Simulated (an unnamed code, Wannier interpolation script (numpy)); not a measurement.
# CuPd: Hall response at cheaper and tighter settings, part 2 of 2

Cheaper and tighter settings are run for CuPd. Which results move, and what do they cost?

unnamed code; PBE, plane waves, spinors with spin–orbit coupling; Wannier interpolation.

So far. Step 7 (Interpolation on dense meshes): The model follows the run's bands within 1.5 eV of the Fermi energy to 4.7 meV r.m.s. and 30 meV at worst, inside the 50 and 400 meV that were set as limits. Step 7 (Interpolation on dense meshes): On the meshes from coarse to fine the spin Hall component z:xy at 300 K reads 432, 432 and 457 (hbar/e) S/cm. The last step changes it by about 5 %.

## Step 8: SCF on spinors, the unnamed code

Level of this step: PBE plane-wave DFT on spinors with spin-orbit coupling, PAW potentials (unnamed code).

The chain is run anew with the self-consistent mesh, the Wannier mesh and the top of the frozen window raised together, so their effects aren't told apart.

The input, input.yaml:

```yaml
crystal:
  lattice:
    - [1.517327, -2.19697, 0.0]
    - [1.517327, 2.19697, 0.0]
    - [0.0, 0.0, 4.187999]
  atoms:
    - { symbol: Cu, position: [0.0, 0.0, 0.0] }
    - { symbol: Pd, position: [0.5, 0.5, 0.5] }
kpoints:
  mp_grid: { grid: [11, 11, 7] }
  band_path:
    path:
      - [0.0, 0.0, 0.0]
      - [-0.5, 0.5, 0.0]
      - [-0.3692477319, 0.6307522681, 0.0]
      - [0.3692477319, 0.3692477319, 0.0]
      - [0.0, 0.0, 0.0]
      - [0.0, 0.0, 0.5]
    npoints: 15
scf:
  occupations: { method: fermi_dirac, width: 0.05 }
  n_extra_bands: 17
  max_iter: 120
hamiltonian:
  xc: pbe
magnetization:
  noncollinear: true
  spin_orbit: true
output:
  write_bands: true
  eigenvalues: true
checkpoint:
  write: ck
```

Launch:

```sh
$ dft run input.yaml --threads 2 --pin off --max-ram 5120MiB --backend cpu --events-out ev --progress --plain --runs-dir out
```

Numbers of over 12 decimals in the logs are rounded to 6 here.

The program printed:

```text
[...]
Crystal: 2 atoms, lattice volume = 27.922 Å³
Basis set: ecut = 420 eV, 543 PW (Γ)
Bands: 54, of which v1, the nominal top of the filled ones, is band 37 counted from 1 (36 counted from 0)
Symmetry: 8 space group operations + 8 with time reversal
[...]
k-points: 144 of 847
Projection manifold: j_resolved (fully-relativistic pseudo-atomic orbitals)
[...]
k-point 0: bands = [... 33 lower, 16.1433, 16.4417, 16.4417, 17.1480, 17.1480, 18.2114, 18.2114, 23.8886, ... 13 higher]
  k-point 1: bands = [... 33 lower, 16.0827, 16.4253, 16.4253, 16.9848, 16.9848, 17.3462, 17.3462, 25.0911, ... 13 higher]
  k-point 2: bands = [... 33 lower, 15.8648, 15.9629, 15.9629, 16.4017, 16.4017, 16.6051, 16.6051, 27.5939, ... 13 higher]
  k-point 143: bands = [... 33 lower, 16.1071, 17.5372, 17.5372, 20.1982, 20.1982, 21.5067, 21.5067, 23.1769, ... 13 higher]
[key lines of the parts left out:]
SCF converged after 10 iterations
Magnetization: |M| = 0.0000 μB,  M = (+0.0000, +0.0000, +0.0000) μB
Free energy (F): -13600.517477 eV
Fermi energy:    17.122983 eV
```

Elapsed: 23 s, on 2 threads of Arm Neoverse V2, shared host; peak memory 0.63 GiB.

Numbers from this step:

* Fermi energy: 17.12 eV

The run, held to time reversal, converged; its Fermi energy lies at 17.12 eV on this program's zero.

Against the run before, the free energy moves by -4.8 meV an atom.

## Step 9: Wannier functions

The Wannier step is made anew for this run.

Trial orbitals: Cu 4s, Cu 4p, Cu 3d, Pd 5s, Pd 5p and Pd 4d (36 spinor functions). The windows are counted from the Fermi energy of the run before: outer to 42.9 eV above it, frozen to 4.0 eV.

input.yaml, the sections that differ from step 8:

```yaml
kpoints:
  mp_grid: { grid: [11, 11, 7] }
checkpoint:
  read: ck
output:
  wannier:
    kmesh: [7, 7, 4]
    projections:
      - { species: Cu, l: s, shell: 4 }
      - { species: Cu, l: p, shell: 4 }
      - { species: Cu, l: d, shell: 3 }
      - { species: Pd, l: s, shell: 5 }
      - { species: Pd, l: p, shell: 5 }
      - { species: Pd, l: d, shell: 4 }
    seedname: w
    disentanglement: { window: [9.31, 60.03], frozen_window: [9.31, 21.12] }
# crystal, scf, hamiltonian, magnetization: as in step 8
```

The program printed:

```text
[...]
Crystal: 2 atoms, lattice volume = 27.922 Å³
Basis set: ecut = 420 eV, 543 PW (Γ)
Bands: 54, of which v1, the nominal top of the filled ones, is band 37 counted from 1 (36 counted from 0)
Symmetry: 8 space group operations + 8 with time reversal
[...]
k-points: 144 of 847
Projection manifold: j_resolved (fully-relativistic pseudo-atomic orbitals)
[...]
k-point 0: bands = [... 33 lower, 16.1433, 16.4417, 16.4417, 17.1480, 17.1480, 18.2114, 18.2114, 23.8886, ... 13 higher]
  k-point 1: bands = [... 33 lower, 16.0827, 16.4253, 16.4253, 16.9848, 16.9848, 17.3462, 17.3462, 25.0911, ... 13 higher]
  k-point 2: bands = [... 33 lower, 15.8647, 15.9629, 15.9629, 16.4017, 16.4017, 16.6051, 16.6051, 27.5939, ... 13 higher]
  k-point 143: bands = [... 33 lower, 16.1071, 17.5372, 17.5372, 20.1982, 20.1982, 21.5067, 21.5067, 23.1769, ... 13 higher]
[key lines of the parts left out:]
SCF converged after 3 iterations
Magnetization: |M| = 0.0000 μB,  M = (+0.0000, +0.0000, +0.0000) μB
Free energy (F): -13600.517477 eV
Fermi energy:    17.122972 eV
```

Wall time 79 s (2 threads); peak memory 1.3 GiB.

The run wrote the overlaps, projections and energies for the next step.

## Step 10: Berry-phase sums

The script again builds its own model from the overlaps and sums it.

The input, berry.in:

```
seed = w
model = projections
fermi_energy = 17.12298
temperature = 300
threads = 2
electrons = 21
meshes = 14 14 8  35 35 20  49 49 28
reduce_mesh = true
outer_window = 9.31 58.94
frozen_window = 9.31 21.12
subspace_iterations = 15
spread_steps = 150
start = atomic
l_leaves_out = 2 5  # p shells of the metals
broadening = 0.1
bands_file = bands.tsv
path = 0 0 0  -0.5 0.5 0  -0.36924773 0.63075227 0  0.36924773 0.36924773 0  0 0 0  0 0 0.5
check_window = 1.5
```

Launch:

```sh
$ python berry.py berry.in
```

The program printed:

```text
Wannier interpolation of Berry-phase quantities

 bands 86, functions 36, k-points 196 (7 7 4), neighbours 8
 states in the outer window: 60 to 68; frozen: 20 to 24
 subspace: Omega_I = 22.8867 A^2 after 15 iterations; least singular value of the projections 4.56e-02; spread descent 21 steps; share on the trial orbitals 0.9913
 total spread 37.3184 A^2
   n      centre (A)                     spread (A^2)
   1    0.0000    0.0000    0.0000     1.3625
   2    0.0000    0.0000    0.0000     1.3625
   3    0.0000    0.0000    0.0000     1.5729
   4    0.0000    0.0000    0.0000     1.5729
   5    0.0000    0.0000    0.0000     1.5757
   6    0.0000    0.0000    0.0000     1.5757
[...]
sums are averaged over 16 operations of the point group (8 with time reversal)
 Fermi level of the model for 21 electrons at 300 K: 17.1771 eV (+54 meV from the typed one)

 bands on the path within 1.5 eV of the Fermi level: miss against the run's own, r.m.s. 3.7 meV, largest 23 meV (1372 levels)
 model ready after 19 s

 anomalous Hall conductivity at the Fermi level (S/cm)
   mesh            T = 0: yz          zx          xy    |  T: yz          zx          xy       seconds   points summed
   14   14    8          0.0         0.0         0.0  |         0.0         0.0         0.0       2.0      1568
   35   35   20          0.0         0.0         0.0  |         0.0         0.0         0.0       6.9      5292
   49   49   28          0.0         0.0         0.0  |         0.0         0.0         0.0      15.7     12544
 mesh 14 14 8: spin Hall z:xy x:yz y:zx     482.1     567.0     411.5; orbital    -531.2    -364.5     185.0; Nernst   0.000   0.000   0.000
 mesh 35 35 20: spin Hall z:xy x:yz y:zx     446.0     647.0     535.1; orbital    -311.7    -551.4     151.3; Nernst   0.000   0.000   0.000
 mesh 49 49 28: spin Hall z:xy x:yz y:zx     443.3     671.1     478.9; orbital    -334.2    -582.8     166.4; Nernst   0.000   0.000   0.000
 largest part removed by the averaging on the shifted mesh 14 14 8 (noise of model and mesh): ahc 0, shc 23, ohc 180

 at the Fermi level, T = 300 K: states below 20.996, density of states 0.869 /eV a cell
[...]
plasma energies xx yy zz (eV):    6.405    6.652    5.731
[...]
spin Hall conductivity ((hbar/e) S/cm); rows current, columns field
   x         0.0        0.0        0.0
             0.0        0.0      671.1
             0.0     -636.4        0.0
   y         0.0        0.0     -516.1
             0.0        0.0        0.0
           478.9        0.0        0.0
   z         0.0      443.3        0.0
          -454.6        0.0        0.0
             0.0        0.0        0.0
 orbital (atom-centred) Hall conductivity ((hbar/e) S/cm); rows current, columns field
   x         0.0        0.0        0.0
             0.0        0.0     -582.8
             0.0       36.1        0.0
   y         0.0        0.0      194.3
             0.0        0.0        0.0
           166.4        0.0        0.0
   z         0.0     -334.2        0.0
           102.6        0.0        0.0
             0.0        0.0        0.0
[...]
done after 43 s
```

Run time: 44 s. Hardware: 2 threads; peak memory 0.92 GiB.

Counting electrons on the dense mesh moves the Fermi energy by +54 meV from the typed one; the mesh and smearing of the self-consistent run and the miss of the model all enter. All sums of the script use the moved value.

The model follows the run's bands within 1.5 eV of the Fermi energy to 3.7 meV r.m.s. and 23 meV at worst, inside the 50 and 400 meV that were set as limits.

On the meshes from coarse to fine the spin Hall component z:xy at 300 K reads 482, 446 and 443 (hbar/e) S/cm. The last step changes it by under 1 %, so at the Fermi energy the sum has settled for this model.

## Step 11: Trends

```
                               run  spin Hall conductivity ((hbar/e) S/cm)  miss along the path near the Fermi energy, r.m.s. (eV)  core-minutes
  420 eV, SCF 7×7×4, Wannier 5×5×3                                     452                                                  0.0144           3.3
  420 eV, SCF 8×8×5, Wannier 6×6×4                                     457                                                 0.00470           4.4
420 eV, SCF 11×11×7, Wannier 7×7×4                                     443                                                 0.00373           4.9
```

The runs together, line x:yz. The spin Hall conductivity, x:yz by shift of the Fermi energy, zero at the neutral filling; values in (hbar/e) S/cm:

```
shift of the Fermi energy (eV)  420 eV, SCF 7×7×4, Wannier 5×5×3  420 eV, SCF 8×8×5, Wannier 6×6×4  420 eV, SCF 11×11×7, Wannier 7×7×4
                          -1.4                               638                               497                                 507
                          -1.2                               924                               832                                 824
                          -1.0                              1353                              1375                                1340
                          -0.8                              1579                              1534                                1541
                          -0.6                              1185                              1085                                1126
                          -0.4                               873                               848                                 838
                          -0.2                               798                               697                                 701
                           0.0                               628                               612                                 671
                           0.2                               422                               435                                 454
                           0.4                               297                               354                                 389
                           0.6                               228                               259                                 279
                           0.8                               178                               186                                 190
                           1.0                               139                               118                                 135
                           1.2                              61.3                              80.9                                 106
                           1.4                              80.1                              90.3                                30.1
```

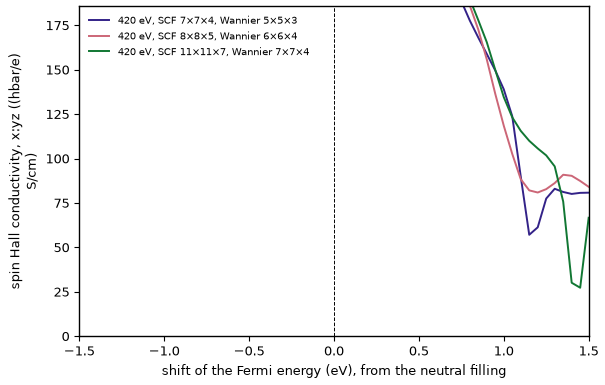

Spin Hall conductivity, x:yz, plotted against shift of the Fermi energy.

## Step 12: Outcome

```yaml
spin_hall_conductivity_z_xy_420_ev_scf_7x7x4_wannier_5x5x3: 452 (hbar/e) S/cm, in doubt
spin_hall_conductivity_z_xy_420_ev_scf_8x8x5_wannier_6x6x4: 457 (hbar/e) S/cm, in doubt
spin_hall_conductivity_z_xy_420_ev_scf_11x11x7_wannier_7x7x4: 443 (hbar/e) S/cm
```

What this shows: From the first to the last of the runs compared the spin Hall conductivity goes from 452 to 443 (hbar/e) S/cm, at 1.5 times the cost; the last two runs differ by about 14, less than the last mesh step of their own sums (25), so at the Fermi energy no effect of these settings is shown. In doubt for 420 eV, SCF 7×7×4, Wannier 5×5×3: the spin Hall value (not converged in the mesh). In doubt for 420 eV, SCF 8×8×5, Wannier 6×6×4: the spin Hall value (not converged in the mesh). Only the intrinsic part is computed; wherever there are carriers, scattering adds side-jump and skew parts of either sign. The cell comes from a database of computed structures and need not be a phase that has been made.

[Logs and program files are shortened in this print: banners, set-up blocks, solver, clock and traceback lines can be left out without a mark of their own.]

[Logs are printed without paths, hosts, clocks, repeated set-up lines and the standing remarks that a program may print on its own settings, such as how far it seeks lower states.]

[Hosts, paths, dates, database ids (printed as entryN), source tags and the programs' standing remarks are cut or masked in the printed files.]

[Where a cell is said to come from a database of computed structures, the database is the Materials Project.]

[Lattice constants of own cells that a recipe calls measured were typed without a cited source.]
